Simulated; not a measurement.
**Single-point calculation, with input and output: ZnGaNO**

System: ZnGaNO (interface cell, 16 atoms in the cell).
Method: DFT, PBEsol, plane waves, PAW, no spin polarisation.

The structure derives from an entry of the Crystallography Open Database. Figures and captions count atoms from 1; the log counts them from 0 in places.

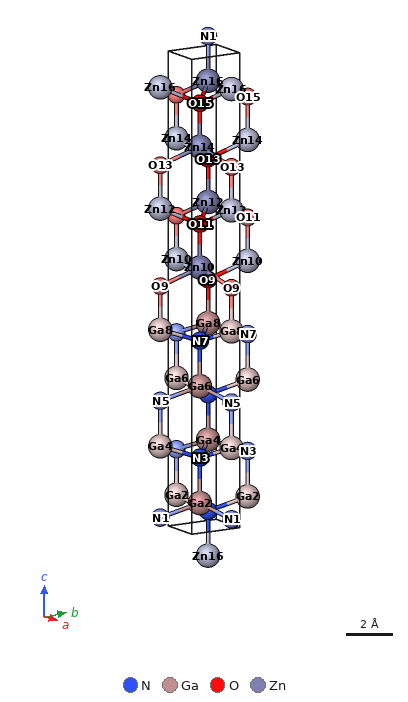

*The input geometry (ball-and-stick view of the cell of the calculation, seen slightly off an axis; neighbours outside the cell are drawn fainter; atoms are numbered from 1 in the order of the input). An atom can appear more than once, as a periodic image.*

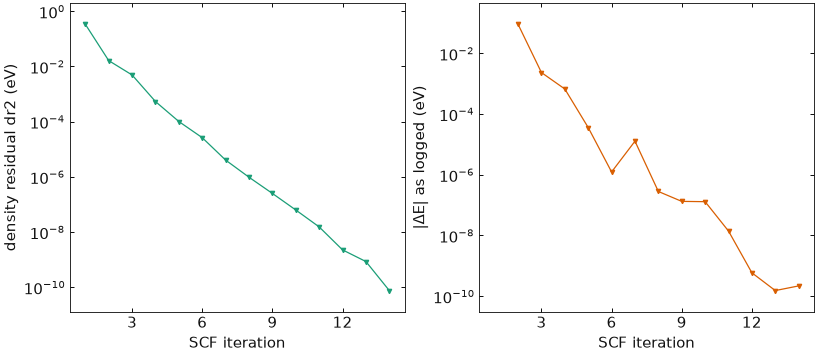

*Convergence of the self-consistent field: density residual dr2 and size of the energy change against the SCF iteration.*

The residual falls at every step.

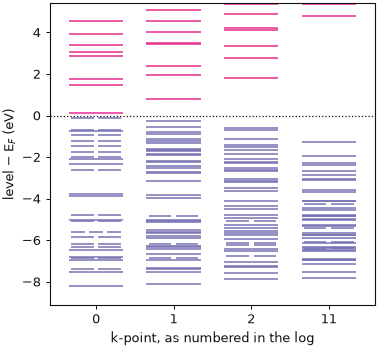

*Kohn–Sham levels near the Fermi level (dotted) at the few k-points that the log prints; levels within 0.02 eV of each other stand side by side.*

Among these points the highest filled and lowest empty levels are 0.24 eV apart, which is the gap on the mesh.

The input and output of the run follow.

Input file
```yaml
crystal:
  lattice:
    - [3.1825784895, 0.0, 0.0]
    - [-1.5912892448, 2.7561938215, 0.0]
    - [0.0, 0.0, 20.9899797442]
  atoms:
    - { symbol: "N", position: [0.3333333333, 0.6666666667, 0.0280437902] }
    - { symbol: Ga, position: [0.6666666667, 0.3333333333, 0.055197067] }
    - { symbol: "N", position: [0.6666666667, 0.3333333333, 0.150961223] }
    - { symbol: Ga, position: [0.3333333333, 0.6666666667, 0.1782408735] }
    - { symbol: "N", position: [0.3333333333, 0.6666666667, 0.2739267706] }
    - { symbol: Ga, position: [0.6666666667, 0.3333333333, 0.3013089137] }
    - { symbol: "N", position: [0.6666666667, 0.3333333333, 0.3970535397] }
    - { symbol: Ga, position: [0.3333333333, 0.6666666667, 0.4236989407] }
    - { symbol: O, position: [0.3333333333, 0.6666666667, 0.5154178228] }
    - { symbol: Zn, position: [0.6666666667, 0.3333333333, 0.5514012966] }
    - { symbol: O, position: [0.6666666667, 0.3333333333, 0.6426270477] }
    - { symbol: Zn, position: [0.3333333333, 0.6666666667, 0.6786629319] }
    - { symbol: O, position: [0.3333333333, 0.6666666667, 0.7699780554] }
    - { symbol: Zn, position: [0.6666666667, 0.3333333333, 0.8058851982] }
    - { symbol: O, position: [0.6666666667, 0.3333333333, 0.8971688865] }
    - { symbol: Zn, position: [0.3333333333, 0.6666666667, 0.9340704409] }
basis:
  precision: f64
kpoints:
  mp_grid: { grid: [9, 9, 1] }
hamiltonian:
  xc: pbesol
scf:
  occupations: { method: gaussian, width: 0.02 }
  eigensolver: { kind: davidson }
output:
  forces: true
  eigenvalues: true
  stress: true
accuracy: high
```

Launched with:
```bash
dft run input.yaml --threads 2 --pin off --max-ram 5120MiB --backend cpu --events-out ev --progress --plain --runs-dir out
```

What the program printed
```
Engine: dft, x86_64-unknown-linux-gnu
Pseudopotentials: kind: paw
Pseudopotential: N, paw, valence charge 5, recommended cutoff 420 eV (normal), N.paw
Pseudopotential: Ga, paw, valence charge 13, recommended cutoff 420 eV (normal), Ga.paw
Pseudopotential: O, paw, valence charge 6, recommended cutoff 420 eV (normal), O.paw
Pseudopotential: Zn, paw, valence charge 12, recommended cutoff 420 eV (normal), Zn.paw
Functional definition: PBEsol
  exchange = pbesol_x
  correlation = pbesol_c
Crystal: 16 atoms, lattice volume = 184.120 Å³
Basis set: ecut = 420 eV, 3623 PW (Γ), exchange–correlation on 50×50×320 points (8 copies of the dense FFT grid, shifted against one another)
Bands: 88, of which v1, the nominal top of the filled ones, is band 72 counted from 1 (71 counted from 0)
Symmetry: 6 space group operations
Space group: P3m1 (ITA 156), of the structure as read, at distance tolerance 5.7e-5 Å
k-points: 12 of 81 (time reversal used)
Non-local potential: N, projectors of the file, l = 0: 2, l = 1: 2, l = 2: 1
Non-local potential: Ga, projectors of the file, l = 0: 2, l = 1: 2, l = 2: 3, l = 3: 1
Non-local potential: O, projectors of the file, l = 0: 2, l = 1: 2, l = 2: 1
Non-local potential: Zn, projectors of the file, l = 0: 2, l = 1: 2, l = 2: 3, l = 3: 1
PAW form: soft (Blöchl's): semilocal exchange-correlation on the pseudo side does not see the compensation charge
PAW frozen core: N, regenerated for the run's functional, and the local potential with it (the file was generated under x = pbe(κ = 0.804, μ = 0.2195149727645171), c = pbe(β = 0.06672455060314922))
PAW frozen core: Ga, regenerated for the run's functional, and the local potential with it (the file was generated under x = pbe(κ = 0.804, μ = 0.2195149727645171), c = pbe(β = 0.06672455060314922))
PAW frozen core: O, regenerated for the run's functional, and the local potential with it (the file was generated under x = pbe(κ = 0.804, μ = 0.2195149727645171), c = pbe(β = 0.06672455060314922))
PAW frozen core: Zn, regenerated for the run's functional, and the local potential with it (the file was generated under x = pbe(κ = 0.804, μ = 0.2195149727645171), c = pbe(β = 0.06672455060314922))
PAW one-centre angular grid: N, 110 points (default); XC on 64 Gauss nodes
PAW one-centre angular grid: Ga, 590 points (default); XC on 64 Gauss nodes
PAW one-centre angular grid: O, 110 points (default); XC on 64 Gauss nodes
PAW one-centre angular grid: Zn, 590 points (default); XC on 64 Gauss nodes
Initial density: superposition of atomic densities (neutral atoms: chi_scale 0, normalization atom), corrected by the library's trained network
Initial wavefunctions: pseudopotential atomic-orbital guess
Functional: x = pbesol(κ = 0.804, μ = 0.12345679012345678), c = pbesol(β = 0.046)
SCF iter   1: F=—  HF=-31859.824405 eV  |F-HF|=—  |Δ(HF+E_count)|=         —  Δρ=1.41e-2  dr2=3.38e-1  ethr=1.77e-3  ⟨swp⟩=12.6  Hψ=5299  notcnv=0
preconditioner: auto → Resta (q_TF=auto, 2.619 Å⁻¹)  ε∞=6.1  [insulator: Δε(μ)=0.394 eV  Ē_g=14.568 eV  σ=0.020 eV  W_gap=1.00  n_scr=70 (ndim 8)  ℏωp=32.8 eV  f_vac=0.017  D(μ)=0.00/eV (n_scr^D=0)  ε∞_Penn≈6.1]
iter 2 solved again at ethr=1.16e-5 eV; its pass at ethr=2.34e-4 eV (dr2=1.68e-2 eV) is discarded
SCF iter   2: F=—  HF=-31859.733228 eV  |F-HF|=—  |Δ(HF+E_count)|=   9.12e-2  Δρ=2.38e-3  dr2=1.63e-2  ethr=1.16e-5  ⟨swp⟩=3.7  Hψ=4856  notcnv=0  defer=6
SCF iter   3: F=—  HF=-31859.730889 eV  |F-HF|=—  |Δ(HF+E_count)|=   2.34e-3  Δρ=1.26e-3  dr2=4.91e-3  ethr=1.13e-5  ⟨swp⟩=5.8  Hψ=2159  notcnv=0  defer=19
automatic band count: iteration 3 solves 81 bands in place of 88: the levels show a gap, and the empty bands left out lie too high to hold charge; the band table lists the bands solved (type scf.n_extra_bands for more)
SCF iter   4: F=—  HF=-31859.730218 eV  |F-HF|=—  |Δ(HF+E_count)|=   6.72e-4  Δρ=5.14e-4  dr2=5.35e-4  ethr=3.41e-6  ⟨swp⟩=5.8  Hψ=2208  notcnv=0  defer=23
SCF iter   5: F=—  HF=-31859.730182 eV  |F-HF|=—  |Δ(HF+E_count)|=   3.61e-5  Δρ=2.86e-4  dr2=1.01e-4  ethr=3.72e-7  ⟨swp⟩=4.9  Hψ=3011  notcnv=0  defer=5
SCF iter   6: F=—  HF=-31859.730183 eV  |F-HF|=—  |Δ(HF+E_count)|=   1.24e-6  Δρ=1.25e-4  dr2=2.62e-5  ethr=6.99e-8  ⟨swp⟩=4.1  Hψ=2737  notcnv=0
SCF iter   7: F=—  HF=-31859.730170 eV  |F-HF|=—  |Δ(HF+E_count)|=   1.28e-5  Δρ=4.84e-5  dr2=4.04e-6  ethr=1.82e-8  ⟨swp⟩=4.0  Hψ=2454  notcnv=0
SCF iter   8: F=—  HF=-31859.730170 eV  |F-HF|=—  |Δ(HF+E_count)|=   2.82e-7  Δρ=2.43e-5  dr2=9.66e-7  ethr=2.80e-9  ⟨swp⟩=4.0  Hψ=2692  notcnv=0
SCF iter   9: F=—  HF=-31859.730170 eV  |F-HF|=—  |Δ(HF+E_count)|=   1.33e-7  Δρ=1.31e-5  dr2=2.50e-7  ethr=6.71e-10  ⟨swp⟩=3.0  Hψ=1909  notcnv=0
iter 10 met the thresholds in force, and the SCF goes on for the forces or the stress (scf.convergence.dr2_threshold)
SCF iter  10: F=-31859.730170 eV  HF=-31859.730170 eV  |F-HF|=5.89e-8  |Δ(HF+E_count)|=   1.30e-7  Δρ=6.14e-6  dr2=6.28e-8  ethr=1.74e-10  ⟨swp⟩=4.0  Hψ=2732  notcnv=0
SCF iter  11: F=—  HF=-31859.730170 eV  |F-HF|=—  |Δ(HF+E_count)|=   1.40e-8  Δρ=2.76e-6  dr2=1.53e-8  ethr=4.36e-11  ⟨swp⟩=4.0  Hψ=2345  notcnv=0
SCF iter  12: F=—  HF=-31859.730170 eV  |F-HF|=—  |Δ(HF+E_count)|=  5.89e-10  Δρ=1.24e-6  dr2=2.25e-9  ethr=1.06e-11  ⟨swp⟩=4.0  Hψ=2432  notcnv=0
SCF iter  13: F=—  HF=-31859.730170 eV  |F-HF|=—  |Δ(HF+E_count)|=  1.53e-10  Δρ=7.31e-7  dr2=8.49e-10  ethr=1.56e-12  ⟨swp⟩=4.0  Hψ=2941  notcnv=0
SCF iter  14: F=-31859.730170 eV  HF=-31859.730170 eV  |F-HF|=1.46e-11  |Δ(HF+E_count)|=  2.18e-10  Δρ=1.89e-7  dr2=7.54e-11  ethr=1.00e-12  ⟨swp⟩=3.4  Hψ=2153  notcnv=0
SCF 1 converged in 14 iterations: F = -31859.730170 eV  dr2 = 7.54e-11
  Residual-converged pass: ⟨swp⟩=3.1  Hψ=2517  notcnv=0  max |occ|·‖R‖ = 2.5e-7 eV (tolerance 2.7e-7 eV)  dr2=7.65e-11  dr2_onsite=3.32e-11  max |Δocc| = 5.4e-22
  greatest PAW one-centre occupation: 0.996 electrons in one spin orbital (limit 2), on the Ga atom at site 7 (counted from 0), in its partial waves of l = 2
SCF converged after 14 iterations
Free energy (F): -31859.730170 eV
Harris-Foulkes:  -31859.730170 eV  (|F-HF|=1.46e-11)
Internal energy: -31859.730170 eV  (E = F + TS)
E sigma→0 (E₀):  -31859.730170 eV
Fermi energy:    9.322223 eV
--- Per-component energies (eV) ---
  E_band       = 106.311320
  E_kinetic    = 2209.953427
  E_local      = -15792.997095  (includes V_loc(G=0)·N_el)
  E_nonlocal   = 4577.107387
  E_hartree    = 6864.223742
  E_xc         = -1341.709286
  E_vxc        = -1115.708506  (∫ρ·V_xc dr)
  E_paw        = -16091.905879  (= ΣΔE_a)
  E_vpaw       = -3500.500096  (= ΣTr[D̂ρ^β])
  E_aug_tail   = 0.008753  (compensation charges beyond the density's cutoff)
  E_ewald      = -12291.306096
  E_core_change = 6.894878  (= ΣΔE_core)
  E_smearing   = -0.000000  (= −TS)
  E_closure    = 0.000000  (closes the sum)
  Σ components = -31859.730170   (vs F -31859.730170, Δ=0.00e0)
--- Forces (eV/Å), atoms counted from 1 ---
  atom   1  N     -0.00000000    -0.00000000    -0.00954998
  atom   2  Ga     0.00000000     0.00000000     0.01599772
  atom   3  N      0.00000000     0.00000000    -0.00664312
  atom   4  Ga    -0.00000000    -0.00000000     0.00927836
  atom   5  N     -0.00000000    -0.00000000    -0.00707267
  atom   6  Ga     0.00000000     0.00000000     0.00593597
  atom   7  N      0.00000000     0.00000000    -0.00631542
  atom   8  Ga    -0.00000000    -0.00000000     0.00187840
  atom   9  O      0.00000000     0.00000000    -0.00263885
  atom  10  Zn     0.00000000     0.00000000     0.01109191
  atom  11  O     -0.00000000    -0.00000000     0.00328247
  atom  12  Zn    -0.00000000    -0.00000000    -0.00264968
  atom  13  O      0.00000000     0.00000000     0.00083332
  atom  14  Zn     0.00000000     0.00000000    -0.00249467
  atom  15  O     -0.00000000    -0.00000000    -0.00635961
  atom  16  Zn    -0.00000000    -0.00000000    -0.00458112
  max |Σ_I F_I| component: 6.96e-6 eV/Å
--- Stress (GPa, compression-positive) ---
        1.495240       0.000000      -0.000000
        0.000000       1.495240      -0.000000
       -0.000000      -0.000000       0.007525
  P = ⅓ Tr σ = 0.9993 GPa (9.993 kbar)
--- Band table (eV; the first three rows and the last of 12) ---
  k-point 0: bands = ["-10.6582", "-9.8297", "-9.2561", "-8.6699", "-7.6972", "-7.1133", "-6.5529", "-5.8203", "-5.5903", "-5.5903", "-5.3184", "-5.3184", "-5.2726", "-5.1290", "-5.1290", "-4.8558", "-4.8558", "-4.6286", "-4.5853", "-4.5853", "-4.3119", "-4.3119", "-4.0217", "-4.0217", "-4.0171", "-3.7484", "-3.7484", "-3.1870", "1.1140", "1.8086", "1.9329", "1.9329", "2.3623", "2.4501", "2.4501", "2.5344", "2.8583", "2.9996", "2.9996", "3.1141", "3.1141", "3.4677", "3.4677", "3.7097", "3.7097", "3.7194", "4.2343", "4.2343", "4.2985", "4.5135", "4.5135", "5.4322", "5.5400", "6.6990", "6.6990", "7.0021", "7.2498", "7.3013", "7.3013", "7.5501", "7.5501", "7.8585", "7.8585", "8.0946", "8.0946", "8.3988", "8.3988", "8.5631", "8.6193", "8.6193", "9.2024", "9.2024", "9.4409", "10.8138", "11.0831", "12.2060", "12.3944", "12.7285", "13.2642", "13.8483", "16.0912"]
  k-point 1: bands = ["-10.5972", "-9.7717", "-9.2005", "-8.6185", "-7.6011", "-7.0324", "-6.4753", "-5.7514", "-5.5754", "-5.5668", "-5.3495", "-5.3181", "-5.2268", "-5.1059", "-5.0955", "-4.8838", "-4.8556", "-4.6113", "-4.5620", "-4.5151", "-4.3374", "-4.3118", "-4.0325", "-3.9981", "-3.9106", "-3.7691", "-3.7483", "-3.1027", "1.2293", "1.8092", "1.9322", "1.9739", "2.3452", "2.4762", "2.4845", "2.6502", "2.8762", "2.9958", "3.0319", "3.1161", "3.1225", "3.4316", "3.5041", "3.6906", "3.7156", "3.8094", "4.2034", "4.2372", "4.3097", "4.4923", "4.5093", "5.3735", "5.5019", "6.1929", "6.5439", "6.5826", "6.8172", "6.8893", "7.1020", "7.1388", "7.4337", "7.4731", "7.6328", "7.6636", "7.6978", "7.9787", "8.1134", "8.2113", "8.4110", "8.5074", "8.7665", "9.0536", "10.1054", "11.2570", "11.7025", "12.7677", "12.8319", "13.3193", "13.8473", "14.4107", "15.9985"]
  k-point 2: bands = ["-10.4395", "-9.6215", "-9.0562", "-8.4854", "-7.3784", "-6.8453", "-6.2943", "-5.5935", "-5.5178", "-5.5114", "-5.3807", "-5.3119", "-5.1614", "-5.0506", "-4.9776", "-4.8922", "-4.8502", "-4.5555", "-4.5065", "-4.3979", "-4.3064", "-4.2942", "-3.9746", "-3.9418", "-3.8169", "-3.7434", "-3.6543", "-2.8659", "1.4458", "1.7399", "2.0518", "2.0722", "2.2903", "2.5733", "2.5813", "2.8062", "2.9178", "3.0856", "3.0958", "3.1709", "3.1729", "3.3835", "3.5925", "3.6812", "3.7459", "3.8905", "4.0492", "4.2562", "4.2577", "4.3909", "4.5105", "4.8049", "4.9541", "5.1972", "5.6784", "5.8504", "6.1401", "6.1739", "6.2510", "6.6532", "6.6810", "6.8140", "7.0554", "7.1017", "7.2398", "7.4850", "7.6484", "7.8021", "7.8968", "8.2082", "8.6456", "8.7198", "11.1289", "12.1016", "12.6641", "13.4140", "13.5308", "14.1970", "14.6709", "15.1757", "15.7086"]
  k-point 11: bands = ["-10.0462", "-9.2445", "-8.6926", "-8.1505", "-7.0290", "-6.5358", "-5.9903", "-5.4850", "-5.3953", "-5.3370", "-5.3193", "-5.3046", "-5.0141", "-5.0099", "-4.9396", "-4.8652", "-4.4833", "-4.4714", "-4.3962", "-4.3204", "-3.9238", "-3.9021", "-3.8292", "-3.7570", "-3.4286", "-2.9593", "-2.4113", "-2.0310", "1.4862", "1.7664", "2.1533", "2.3646", "2.3905", "2.4357", "2.8125", "2.8708", "2.9190", "2.9353", "2.9583", "2.9900", "3.1661", "3.2174", "3.2185", "3.4165", "3.5558", "3.5878", "3.6466", "3.9191", "3.9284", "4.0144", "4.0689", "4.3048", "4.3531", "4.4645", "4.5061", "4.5300", "4.7513", "4.8514", "5.0713", "5.0861", "5.1969", "5.2242", "5.6449", "5.7425", "6.2227", "6.2669", "6.4538", "6.6678", "6.9599", "7.0509", "7.3740", "8.0287", "14.1256", "14.6803", "14.9911", "15.1980", "15.2810", "15.5831", "15.7080", "15.7690", "15.9592"]
```

Key numbers

```json
{"quantity": "outcome", "value": "converged"}
{"quantity": "electrons treated", "value": "144"}
{"quantity": "free energy", "value": "−31859.7302 eV"}
{"quantity": "Fermi energy", "value": "9.322 eV"}
{"quantity": "gap on the k-point mesh", "value": "0.24 eV"}
{"quantity": "largest force (length of the vector)", "value": "0.016 eV/Å"}
{"quantity": "hardware", "value": "2 threads of AMD EPYC (Zen 5), 32 GiB of memory available, shared host"}
{"quantity": "wall time", "value": "9.7 s (CPU time 19 s)"}
{"quantity": "peak memory", "value": "0.68 GiB"}
```

Settings chosen away from the usual ones: scf.eigensolver.kind set to davidson; basis.precision set to f64; accuracy set to high; basis.ecutwfc removed.
